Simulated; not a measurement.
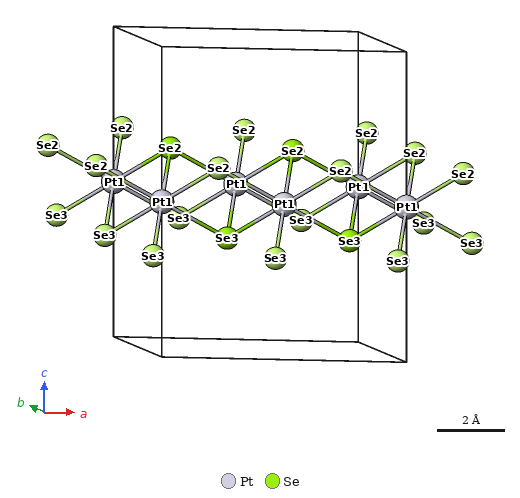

The structure (ball-and-stick view of the 2 × 1 repeat of the cell, with the vacuum cut short, seen slightly off an axis; neighbours outside the cell are drawn fainter; atoms are numbered from 1 in the order of the input).

**Single-point calculation, with input and output: PtSe2**

The run: single-point calculation of PtSe2 (slab, 3 atoms in the cell). Method and program: DFT PBE, spin-orbit coupling, plane waves, PAW; levels and slopes on a dense k mesh at the converged density.

The structure derives from an entry of the Crystallography Open Database. Figures and captions count atoms from 1; the log counts them from 0 in places.

Input
```yaml
crystal:
  lattice:
    - [3.7240006, 0.0, 0.0]
    - [-1.8620003, 3.22507913, 0.0]
    - [0.0, 0.0, 15.531]
  atoms:
    - { symbol: Pt, position: [0.0, 0.0, 0.5] }
    - { symbol: Se, position: [0.33333333, 0.66666667, 0.5814822] }
    - { symbol: Se, position: [0.66666667, 0.33333333, 0.4185178] }
basis:
  ecutwfc: 420
kpoints:
  mp_grid: { grid: [24, 24, 1] }
hamiltonian:
  xc: pbe
scf:
  occupations: { method: gaussian, width: 0.05 }
output:
  forces: true
  eigenvalues: true
  eigenstates:
    nscf_kmesh: { grid: [30, 30, 1] }
    top_band: c12
    de_dk: true
    localisation: true
checkpoint:
  write: ck
  compress: false
  write_wavefunctions: false
  write_every: 100000
magnetization:
  noncollinear: true
  spin_orbit: true
```

Launched with:
```bash
dft run input.yaml --threads 1 --pin off --max-ram 3072MiB --backend cpu --events-out ev --progress --plain --runs-dir out
```

Output
```
Engine: dft, x86_64-unknown-linux-gnu
Pseudopotentials: kind: paw_fr
Pseudopotential: Pt, paw_fr, valence charge 18, recommended cutoff 420 eV (normal), Pt.paw#standard-fr
Pseudopotential: Se, paw_fr, valence charge 16, recommended cutoff 420 eV (normal), Se.paw#standard-fr
Functional definition: PBE
  parameter kappa = 0.804
  parameter beta = 0.06672455060314922
  exchange = pbe_x(kappa = kappa, mu = beta*pi^2/3)
  correlation = pbe_c(beta = beta)
non-collinear run that drives no moment, with spin-orbit: no starting moment large enough to seed its density (crystal.atoms[].spin), no starting occupations that ask for one, no magnetisation constraint and no magnetic field, so the semilocal B_xc is pinned to zero
Crystal: 3 atoms, lattice volume = 186.530 Å³
Basis set: ecut = 420 eV, 3651 PW (Γ), exchange–correlation on 50×50×216 points (8 copies of the dense FFT grid, shifted against one another)
Bands: 60, of which v1, the nominal top of the filled ones, is band 50 counted from 1 (49 counted from 0)
Symmetry: 12 space group operations + 12 with time reversal
Magnetic group: BNS 164.86 (UNI 1316), of the structure as read, at distance tolerance 5.7e-5 Å
k-points: 61 of 576
Projection manifold: j_resolved (fully-relativistic pseudo-atomic orbitals)
Non-local potential: Pt, projectors of the file, l = 0: 3, l = 1: 4, l = 2: 4, l = 3: 2
Non-local potential: Se, projectors of the file, l = 0: 2, l = 1: 4, l = 2: 6, l = 3: 2
PAW form: soft (Blöchl's): semilocal exchange-correlation on the pseudo side does not see the compensation charge
PAW one-centre angular grid: Pt, 590 points (default); XC on 64 Gauss nodes
PAW one-centre angular grid: Se, 590 points (default); XC on 96 Gauss nodes
Initial density: superposition of atomic densities (neutral atoms: chi_scale 0, normalization atom)
Initial wavefunctions: pseudopotential atomic-orbital guess
Functional: x = pbe(κ = 0.804, μ = 0.2195149727645171), c = pbe(β = 0.06672455060314922)
SCF iter   1: F=—  HF=-23498.082999 eV  |F-HF|=—  |Δ(HF+E_count)|=         —  Δρ=4.81e-2  dr2=4.59e0  dr2_m=0.00e0 (ungated)  ethr=3.10e-3  |M|=0.00e0 ∫|m|=0.00e0 μB  |m|>n=0.0e0 m-floor=0.0e0 τ_xc=0.0e0  β_m=0.30  ⟨swp⟩=10.8  Hψ=9687  notcnv=0  defer=30
preconditioner: auto → Resta (q_TF=auto, 2.191 Å⁻¹)  ε∞=2.8  [insulator: Δε(μ)=1.558 eV  Ē_g=9.483 eV  σ=0.050 eV  W_gap=1.00  n_scr=40 (ndim 8)  ℏωp=12.8 eV  f_vac=0.631  D(μ)=0.00/eV (n_scr^D=0)  ε∞_Penn≈2.8  vacuum switching on, ρ_ref=6.5e-3 e/Å³]
spin=Noncollinear: Resta preconditioning applied to the charge; magnetization (m_x, m_y, m_z) channels mix plain (no charge-response kernel on spin).
SCF iter   2: F=—  HF=-23497.293511 eV  |F-HF|=—  |Δ(HF+E_count)|=   7.89e-1  Δρ=1.90e-2  dr2=2.59e-1  dr2_m=0.00e0 (ungated)  ethr=3.10e-3  |M|=0.00e0 ∫|m|=0.00e0 μB  |m|>n=0.0e0 m-floor=0.0e0 τ_xc=0.0e0  β_m=0.32  ⟨swp⟩=2.7  Hψ=2871  notcnv=0  defer=366
SCF iter   3: F=—  HF=-23497.271892 eV  |F-HF|=—  |Δ(HF+E_count)|=   2.16e-2  Δρ=1.28e-2  dr2=1.24e-1  dr2_m=0.00e0 (ungated)  ethr=5.19e-4  |M|=0.00e0 ∫|m|=0.00e0 μB  |m|>n=0.0e0 m-floor=0.0e0 τ_xc=0.0e0  β_m=0.66  ⟨swp⟩=2.0  Hψ=1795  notcnv=0  defer=366
SCF iter   4: F=—  HF=-23497.257685 eV  |F-HF|=—  |Δ(HF+E_count)|=   1.42e-2  Δρ=8.81e-4  dr2=1.52e-3  dr2_m=0.00e0 (ungated)  ethr=2.47e-4  |M|=0.00e0 ∫|m|=0.00e0 μB  |m|>n=0.0e0 m-floor=0.0e0 τ_xc=0.0e0  β_m=0.68  ⟨swp⟩=2.0  Hψ=2323  notcnv=0  defer=366
SCF iter   5: F=—  HF=-23497.257637 eV  |F-HF|=—  |Δ(HF+E_count)|=   4.81e-5  Δρ=3.01e-4  dr2=2.29e-4  dr2_m=0.00e0 (ungated)  ethr=3.04e-6  |M|=0.00e0 ∫|m|=0.00e0 μB  |m|>n=0.0e0 m-floor=0.0e0 τ_xc=0.0e0  β_m=0.72  ⟨swp⟩=3.3  Hψ=4283  notcnv=0  defer=366
SCF iter   6: F=—  HF=-23497.257732 eV  |F-HF|=—  |Δ(HF+E_count)|=   9.47e-5  Δρ=1.21e-4  dr2=2.42e-5  dr2_m=0.00e0 (ungated)  ethr=4.58e-7  |M|=0.00e0 ∫|m|=0.00e0 μB  |m|>n=0.0e0 m-floor=0.0e0 τ_xc=0.0e0  β_m=0.85  ⟨swp⟩=2.0  Hψ=2318  notcnv=0  defer=366
SCF iter   7: F=—  HF=-23497.257765 eV  |F-HF|=—  |Δ(HF+E_count)|=   3.32e-5  Δρ=2.01e-5  dr2=7.23e-7  dr2_m=0.00e0 (ungated)  ethr=4.84e-8  |M|=0.00e0 ∫|m|=0.00e0 μB  |m|>n=0.0e0 m-floor=0.0e0 τ_xc=0.0e0  β_m=0.88  ⟨swp⟩=2.0  Hψ=2313  notcnv=0  defer=366
SCF iter   8: F=—  HF=-23497.257853 eV  |F-HF|=—  |Δ(HF+E_count)|=   8.79e-5  Δρ=6.40e-6  dr2=5.09e-8  dr2_m=0.00e0 (ungated)  ethr=1.45e-9  |M|=0.00e0 ∫|m|=0.00e0 μB  |m|>n=0.0e0 m-floor=0.0e0 τ_xc=0.0e0  β_m=0.89  ⟨swp⟩=2.0  Hψ=3261  notcnv=0  defer=366
SCF iter   9: F=—  HF=-23497.257853 eV  |F-HF|=—  |Δ(HF+E_count)|=   4.26e-8  Δρ=7.61e-7  dr2=1.21e-9  dr2_m=0.00e0 (ungated)  ethr=1.02e-10  |M|=0.00e0 ∫|m|=0.00e0 μB  |m|>n=0.0e0 m-floor=0.0e0 τ_xc=0.0e0  β_m=0.94  ⟨swp⟩=2.0  Hψ=3078  notcnv=0  defer=366
SCF iter  10: F=—  HF=-23497.257853 eV  |F-HF|=—  |Δ(HF+E_count)|=   3.18e-9  Δρ=1.90e-7  dr2=1.05e-10  dr2_m=0.00e0 (ungated)  ethr=2.42e-12  |M|=0.00e0 ∫|m|=0.00e0 μB  |m|>n=0.0e0 m-floor=0.0e0 τ_xc=0.0e0  β_m=0.97  ⟨swp⟩=2.2  Hψ=2328  notcnv=0  defer=366
SCF iter  11: F=—  HF=-23497.257853 eV  |F-HF|=—  |Δ(HF+E_count)|=  5.09e-11  Δρ=9.22e-8  dr2=3.42e-11  dr2_m=0.00e0 (ungated)  ethr=1.00e-12  |M|=0.00e0 ∫|m|=0.00e0 μB  |m|>n=0.0e0 m-floor=0.0e0 τ_xc=0.0e0  β_m=0.90  ⟨swp⟩=17.0  Hψ=11241  notcnv=0
SCF iter  12: F=-23497.257853 eV  HF=-23497.257853 eV  |F-HF|=1.46e-11  |Δ(HF+E_count)|=  7.28e-12  Δρ=1.92e-8  dr2=1.08e-12  dr2_m=0.00e0 (ungated)  ethr=1.00e-12  |M|=0.00e0 ∫|m|=0.00e0 μB  |m|>n=0.0e0 m-floor=0.0e0 τ_xc=0.0e0  ⟨swp⟩=5.9  Hψ=8358  notcnv=0
SCF 1 converged in 12 iterations: F = -23497.257853 eV  dr2 = 1.08e-12
  greatest PAW one-centre occupation: 1.000 electrons in one spin orbital (limit 2), on the Pt atom at site 0 (counted from 0), in its partial waves of l = 0
```

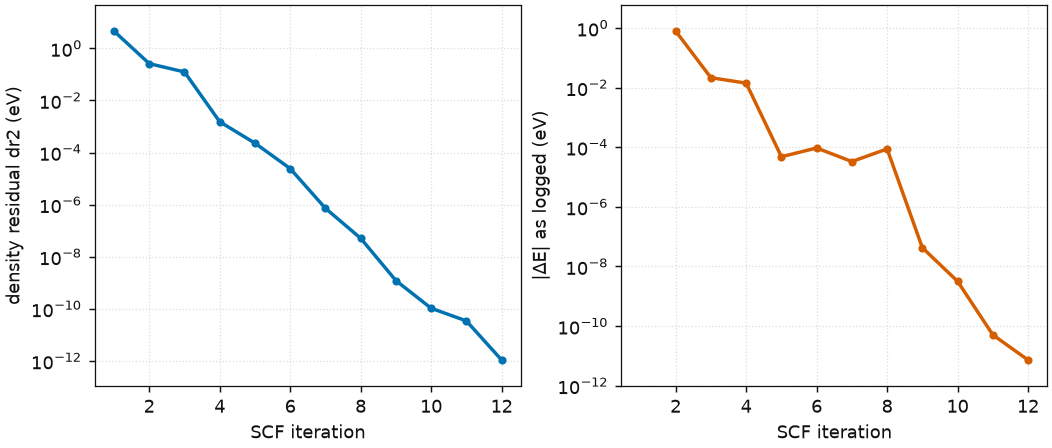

Convergence of the self-consistent field: density residual dr2 and size of the energy change against the SCF iteration. The residual falls at every step.

```
NSCF: frozen V_eff on 91 k-points
SCF converged after 12 iterations
Magnetization: |M| = 0.0000 μB,  M = (+0.0000, +0.0000, +0.0000) μB
Absolute magnetization: 0.0000 μB (∫|m|)
  site 0: m = (+0.0000, +0.0000, +0.0000) μB, |m| = 0.0000 μB  (R = 1.03 Å)
  site 1: m = (+0.0000, +0.0000, +0.0000) μB, |m| = 0.0000 μB  (R = 1.03 Å)
  site 2: m = (+0.0000, +0.0000, +0.0000) μB, |m| = 0.0000 μB  (R = 1.03 Å)
Free energy (F): -23497.257853 eV
Harris-Foulkes:  -23497.257853 eV  (|F-HF|=1.46e-11)
Internal energy: -23497.257853 eV  (E = F + TS)
E sigma→0 (E₀):  -23497.257853 eV
Fermi energy:    0.944329 eV
--- Per-component energies (eV) ---
  E_band       = -1565.448773
  E_kinetic    = 874.877975
  E_local      = -33950.338446  (includes V_loc(G=0)·N_el)
  E_nonlocal   = -1002.487037
  E_hartree    = 16430.269177
  E_xc         = -470.706403
  E_vxc        = -499.908077  (∫ρ·V_xc dr)
  E_paw        = -13304.736514  (= ΣΔE_a)
  E_vpaw       = 151.869398  (= ΣTr[D̂ρ^β])
  E_aug_tail   = -0.001020  (compensation charges beyond the density's cutoff)
  E_ewald      = 7925.864415
  E_smearing   = -0.000000  (= −TS)
  E_closure    = 0.000000  (closes the sum)
  Σ components = -23497.257853   (vs F -23497.257853, Δ=0.00e0)
--- Forces (eV/Å), atoms counted from 1 ---
  atom   1  Pt     0.00000000     0.00000000     0.00000000
  atom   2  Se     0.00000000     0.00000000     0.68492045
  atom   3  Se     0.00000000    -0.00000000    -0.68492045
  max |Σ_I F_I| component: 1.16e-18 eV/Å
--- Band table (eV; the first three rows and the last of 61) ---
  k-point 0: bands = ["-98.2439", "-98.2439", "-63.5856", "-63.5856", "-48.6650", "-48.6650", "-48.5866", "-48.5866", "-47.7477", "-47.7477", "-47.7363", "-47.7363", "-47.7075", "-47.7075", "-47.7008", "-47.7008", "-46.8624", "-46.8624", "-46.8598", "-46.8598", "-46.8289", "-46.8289", "-46.8217", "-46.8217", "-46.8101", "-46.8101", "-46.8090", "-46.8090", "-14.0880", "-14.0880", "-12.0692", "-12.0692", "-5.5002", "-5.5002", "-5.2513", "-5.2513", "-5.0047", "-5.0047", "-2.9676", "-2.9676", "-2.7520", "-2.7520", "-0.9482", "-0.9482", "-0.5748", "-0.5748", "-0.0667", "-0.0667", "0.2906", "0.2906", "3.2035", "3.2035", "3.2880", "3.2880", "4.7109", "4.7109", "5.3332", "5.3332", "5.8345", "5.8345"]
  k-point 1: bands = ["-98.2439", "-98.2439", "-63.5856", "-63.5856", "-48.6650", "-48.6650", "-48.5867", "-48.5867", "-47.7477", "-47.7477", "-47.7365", "-47.7365", "-47.7074", "-47.7074", "-47.7009", "-47.7009", "-46.8624", "-46.8624", "-46.8598", "-46.8598", "-46.8289", "-46.8289", "-46.8218", "-46.8218", "-46.8100", "-46.8100", "-46.8090", "-46.8090", "-14.0685", "-14.0685", "-12.0723", "-12.0723", "-5.4941", "-5.4941", "-5.2418", "-5.2418", "-4.9910", "-4.9910", "-2.9862", "-2.9862", "-2.7744", "-2.7744", "-1.0428", "-1.0428", "-0.5306", "-0.5306", "-0.0554", "-0.0554", "0.2854", "0.2854", "3.0786", "3.0786", "3.2269", "3.2269", "4.7756", "4.7756", "5.4197", "5.4197", "5.9175", "5.9175"]
  k-point 2: bands = ["-98.2439", "-98.2439", "-63.5857", "-63.5857", "-48.6652", "-48.6652", "-48.5868", "-48.5868", "-47.7474", "-47.7474", "-47.7370", "-47.7370", "-47.7071", "-47.7071", "-47.7011", "-47.7011", "-46.8623", "-46.8623", "-46.8598", "-46.8598", "-46.8288", "-46.8288", "-46.8221", "-46.8221", "-46.8099", "-46.8099", "-46.8090", "-46.8090", "-14.0107", "-14.0107", "-12.0814", "-12.0814", "-5.4769", "-5.4769", "-5.2140", "-5.2140", "-4.9484", "-4.9484", "-3.0473", "-3.0473", "-2.8359", "-2.8359", "-1.2700", "-1.2700", "-0.4362", "-0.4362", "-0.0290", "-0.0290", "0.2688", "0.2688", "2.7221", "2.7221", "3.1288", "3.1288", "4.9509", "4.9509", "5.5801", "5.5801", "6.1522", "6.1522"]
  k-point 60: bands = ["-98.2437", "-98.2437", "-63.5872", "-63.5872", "-48.6696", "-48.6696", "-48.5906", "-48.5906", "-47.7470", "-47.7470", "-47.7421", "-47.7421", "-47.7057", "-47.7057", "-47.7021", "-47.7021", "-46.8609", "-46.8609", "-46.8602", "-46.8602", "-46.8277", "-46.8277", "-46.8265", "-46.8265", "-46.8088", "-46.8088", "-46.8077", "-46.8077", "-12.3717", "-12.3717", "-12.3090", "-12.3090", "-5.3400", "-5.3400", "-5.1010", "-5.1010", "-4.9068", "-4.9068", "-3.7338", "-3.7338", "-3.2147", "-3.2147", "-2.5422", "-2.5422", "-2.1273", "-2.1273", "-0.9038", "-0.9038", "-0.7769", "-0.7769", "2.0486", "2.0486", "2.0507", "2.0507", "6.4627", "6.4627", "8.2781", "8.2781", "8.4812", "8.4812"]
```

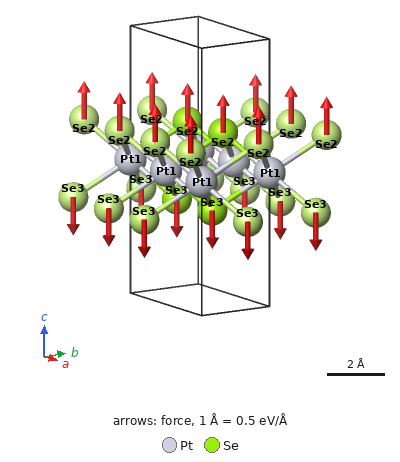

Forces on the atoms as red arrows (ball-and-stick view of the 2 × 1 repeat of the cell, with the vacuum cut short, seen slightly off an axis; neighbours outside the cell are drawn fainter; atoms are numbered from 1 in the order of the input). The largest act on Se2, Se3 (0.68 eV/Å). The geometry is not a stationary point of this energy.

Summary

| quantity | value |
| --- | --- |
| outcome | converged |
| electrons treated | 50 |
| free energy | −23497.2579 eV |
| Fermi energy | 0.944 eV |
| gap on the k-point mesh | 1.31 eV |
| net moment of the cell | 0.00 μB |
| integrated absolute moment | 0.00 μB |
| largest force (length of the vector) | 0.685 eV/Å |
| hardware | 1 thread of Intel Xeon (Granite Rapids), 128 GiB of memory available, shared host |
| wall time | 3.3 min |
| peak memory | 1.2 GiB |
